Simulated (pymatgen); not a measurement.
# X-ray and neutron powder patterns of CsCu₂Cl₃

CsCu₂Cl₃ in the orthorhombic space group Cmcm, with a = 9.498 Å, b = 11.887 Å and c = 5.594 Å. Both patterns were computed from this one structure by kinematic theory, for Co Kα radiation (1.7903 Å) and neutrons of 1.622 Å (nuclear scattering alone). The axis Q = 4π sin θ/λ doesn’t depend on the wavelength, so lines of the same planes stand at the same place.

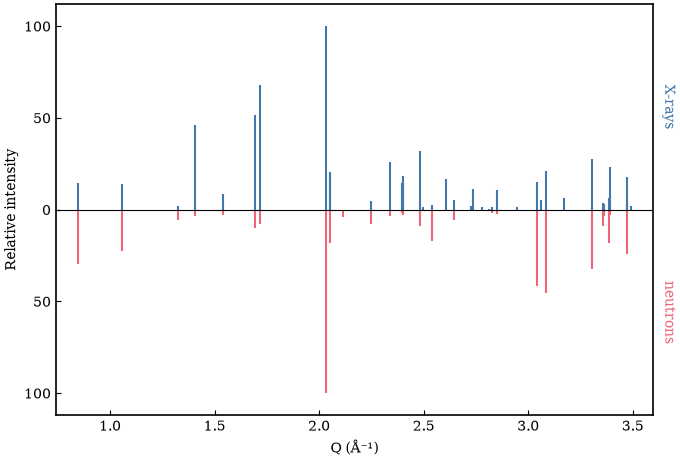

(221), at d = 3.092 Å, is the strongest line with both in the range shown. (312) goes from 15 % with X-rays to 42 % with neutrons. (130) goes from 68 % with X-rays to 8 % with neutrons. X-rays scatter from electrons, so Cs with 55 of them outweighs Cl with 17, and the atoms' scattering falls off towards high Q. Neutrons scatter from nuclei, without such a fall-off, and with scattering lengths that have nothing to do with the number of electrons: 5.4 fm for Cs, 7.7 fm for Cu and 9.6 fm for Cl. The X-ray pattern was computed with B factors of 1.2 to 1.3 Å², the neutron pattern with B factors of 0.2 to 0.4 Å². Both patterns are scaled to their strongest line in the range shown; lines under about 0.5 % are missing.

What the underlying runs cost (pymatgen, CsCu2Cl3), all on 1 thread of Arm Neoverse V1, shared host:

| run | wall time |
| --- | --- |
| X-ray powder pattern | 1.5 s |
| neutron powder pattern | 1.5 s |
